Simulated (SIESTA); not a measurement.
**Energy of IrRu along an even scaling of the cell**

System: IrRu (R-3m, 2 atoms in the cell).
Method: Kohn-Sham DFT of a periodic cell, PBEsol, PseudoDojo 0.4 standard, converted to PSML, no spin polarisation (SIESTA 5.4.2).

The 7 runs differ only in the geometry, by an even scaling of the cell at fixed fractional positions. The structure derives from a Materials Project entry.

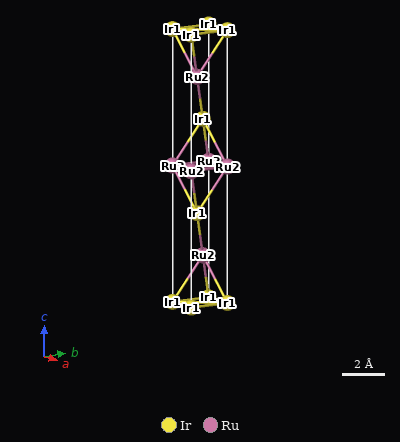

Figure 1. The structure of run 4 (ball-and-stick view of the cell 3 times as large as that of the calculation, set on its symmetry axes, seen slightly off an axis; atoms are numbered from 1 in the order of the input). An atom can appear more than once, as a periodic image.

### Input of run 4
```
SystemName                      IrRu
SystemLabel                     IrRu
NumberOfSpecies                 2
NumberOfAtoms                   2
%block ChemicalSpeciesLabel
  1  77 Ir
  2  44 Ru
%endblock ChemicalSpeciesLabel

LatticeConstant                 1.0 Ang
%block LatticeVectors
     1.3481429083     0.7783506710     4.4257826307
    -1.3481429083     0.7783506710     4.4257826307
     0.0000000000    -1.5567013420     4.4257826307
%endblock LatticeVectors
AtomicCoordinatesFormat         Fractional
%block AtomicCoordinatesAndAtomicSpecies
     0.0000000000     0.0000000000     0.0000000000  1  Ir
     0.5000000000     0.5000000000     0.5000000000  2  Ru
%endblock AtomicCoordinatesAndAtomicSpecies

%block kgrid.MonkhorstPack
   11   0   0  0.0
    0  11   0  0.0
    0   0  11  0.0
%endblock kgrid.MonkhorstPack
XC.Functional                   GGA
XC.Authors                      PBEsol
PAO.BasisSize                   DZP
PAO.EnergyShift                 0.003 Ry
Mesh.Cutoff                     800 Ry
OccupationFunction              FD
ElectronicTemperature           0.05 eV
MaxSCFIterations                120
SCF.MustConverge                false
SCF.Mixer.Method                Pulay
SCF.Mixer.Weight                0.25
SCF.Mixer.History               8
SCF.DM.Tolerance                5.0e-05
SCF.H.Tolerance                 1.0e-03 eV
WriteForces                     true
Charge.Mulliken                 end
Charge.Hirshfeld                end
Charge.Voronoi                  end
SaveRho                         true
SaveElectrostaticPotential      true
%block PAO.Basis
  Ir 5
  n=5 0 2
    2.799 0.000
  n=6 0 2
    6.762 0.000
  n=5 1 2
    3.326 0.000
  n=6 1 1
    6.762
  n=5 2 2
    5.613 0.000
  Ru 5
  n=4 0 2
    3.003 0.000
  n=5 0 2
    8.548 0.000
  n=4 1 2
    3.442 0.000
  n=5 1 1
    8.548
  n=4 2 2
    5.925 0.000
%endblock PAO.Basis
```

Command:
```bash
siesta < IrRu.fdf > IrRu.out 2>&1
```

Lattice vectors (Å) and fractional positions of run 4:
```
   1.348143    0.778351    4.425783
  -1.348143    0.778351    4.425783
   0.000000   -1.556701    4.425783
Ir  0.000000  0.000000  0.000000
Ru  0.500000  0.500000  0.500000
```

Run 6 has the same physical settings and fractional positions; its lattice vectors (Å) are:
```
   1.365884    0.788593    4.484023
  -1.365884    0.788593    4.484023
   0.000000   -1.577187    4.484023
```

### Results, with one run withheld

| run | volume per atom (Å³) | free energy per atom, from the lowest run given (meV) | pressure (GPa) |
| --- | --- | --- | --- |
| 1 | 13.096 | 52.65 | 23.82 |
| 2 | 13.375 | 19.77 | 14.18 |
| 3 | 13.654 | 2.79 | 5.52 |
| 4 | 13.932 | 0.00 | −2.13 |
| 5 | 14.211 | 9.65 | −8.82 |
| 6 | 14.490 | ? | ? |
| 7 | 14.768 | 60.88 | −20.21 |

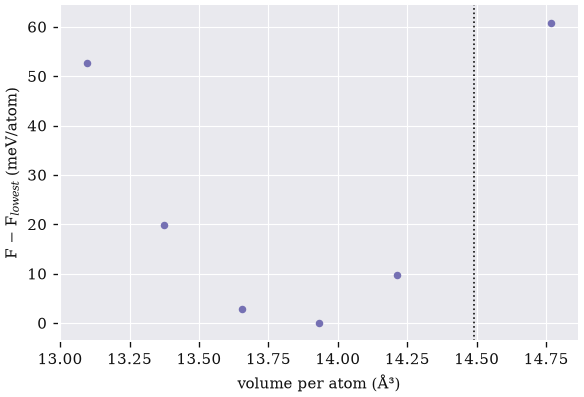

Figure 2. Free energy per atom of the runs given; the dotted line marks run 6.

Estimate the energy of run 6 from the others.

A cubic polynomial in V^(−2/3) (the Birch–Murnaghan form), fitted to the 6 runs given, misses them by at most 0.02 meV per atom. With x = V^(−2/3) − 0.17363 Å⁻², it reads F = −0.46554 + 602.63 x + 1.1975e+06 x² + 3.4847e+06 x³ (meV per atom). At run 6 it gives 30.41 meV per atom, and the run itself gives 30.31. The slope of the fit gives a pressure −dF/dV of −14.86 GPa there, and the run prints −14.81 GPa. The fit has its minimum at 13.852 Å³ per atom, where V d²F/dV² gives 369 GPa. Cell shape and fractional positions are held, so this is the stiffness under even scaling; the relaxed bulk modulus wasn't computed.

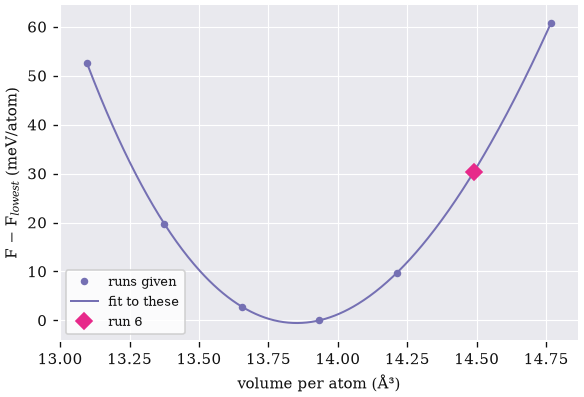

Figure 3. The fit and the withheld run.

### Some lines of the output (run 6)
```
[...]
outcell: Cell volume (Ang**3)        :     28.9792
stepf: Fermi-Dirac step function
siesta: Etot    =     -5873.011830
siesta: FreeEng =     -5873.022132
        iscf     Eharris(eV)        E_KS(eV)     FreeEng(eV)     dDmax    Ef(eV) dHmax(eV)
siesta: E_KS(eV) =            -5877.6226
siesta: E_KS - E_eggbox =     -5877.6226
siesta: Etot    =     -5877.622607
siesta: FreeEng =     -5877.638279
siesta:         Fermi =      -4.061271
siesta: Cell volume =         28.979168 Ang**3
    Orbital volume contribution        =           2.173060 eV
```

Notes on the run: xc_check: WARNING: Pseudopotential generated with GGA PBE functional. Points of doubt noted for this run: mulliken charges of long orbitals; valence orbitals made in semicore potential. Spin–orbit coupling is left out, which matters for Ir. With a small basis of atomic orbitals these values can differ much from converged plane-wave results.

Cost: 7 timed runs behind this (PBEsol single point; inputs of 2 atoms) needed 3.1 to 3.8 min of wall time each (median 3.5 min), on one thread of Arm Neoverse V2. Launch command of the longest: `siesta IrRu.fdf > IrRu.out 2>&1`. The hosts were shared with other jobs, which can slow a run.
